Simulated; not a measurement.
System: ZrH, space group C2/m, 4 atoms in the cell.

```cif
data_structure
_symmetry_space_group_name_H-M 'P 1'
_symmetry_Int_Tables_number 1
_cell_length_a 3.4254
_cell_length_b 3.4254
_cell_length_c 6.0263
_cell_angle_alpha 116.282
_cell_angle_beta 116.282
_cell_angle_gamma 52.712
_cell_volume 48.91
loop_
_atom_site_label
_atom_site_type_symbol
_atom_site_fract_x
_atom_site_fract_y
_atom_site_fract_z
_atom_site_occupancy
Zr1 Zr 0.00000 0.00000 0.50000 1
Zr2 Zr 0.00000 0.00000 0.00000 1
H1 H 0.59486 0.59486 0.79937 1
H2 H 0.40514 0.40514 0.20063 1
```

Method: DFT PBE, scalar-relativistic, plane waves, PAW, no spin polarisation, 18×18×10 k mesh, 420 eV cutoff, Gaussian smearing of 0.1 eV.

What will the band structure and density of states look like? The path is Γ–C|C2–Y2–Γ–M2–D|D2–A–Γ|L2–Γ–V2.

A metal: bands cross the Fermi level along this path. The last band that the electron count would fill rises to 0.47 eV above the Fermi level at L2, leaving holes there, and the next band dips to 0.63 eV below it between Γ and M2, holding electrons: an overlap of 1.10 eV. The density of states at the Fermi level is about 2.7 per eV and cell (mean within 0.25 eV), or 0.67 per atom. By projected weight, the states within 0.3 eV of the Fermi level are Zr almost alone.

The structure is an invented one, so it need not be a known or stable phase.

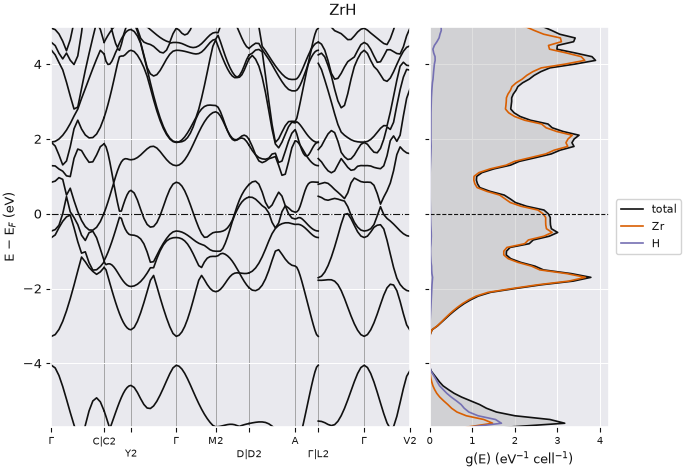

Band structure and density of states. Energies are counted from the Fermi level. The partial curves are projected on Löwdin-orthogonalised atomic shells.

Timing: the PBE single point behind this (4 atoms in its input) took 1.7 min of wall time on one thread of Arm Neoverse V2, with a peak memory of 1.3 GiB. The command was `dft run input.yaml --threads 1 --pin off --max-ram 2560MiB --backend cpu --events-out ev --progress --plain --runs-dir out`. The host was shared, so the time is rough. The program was a development build.
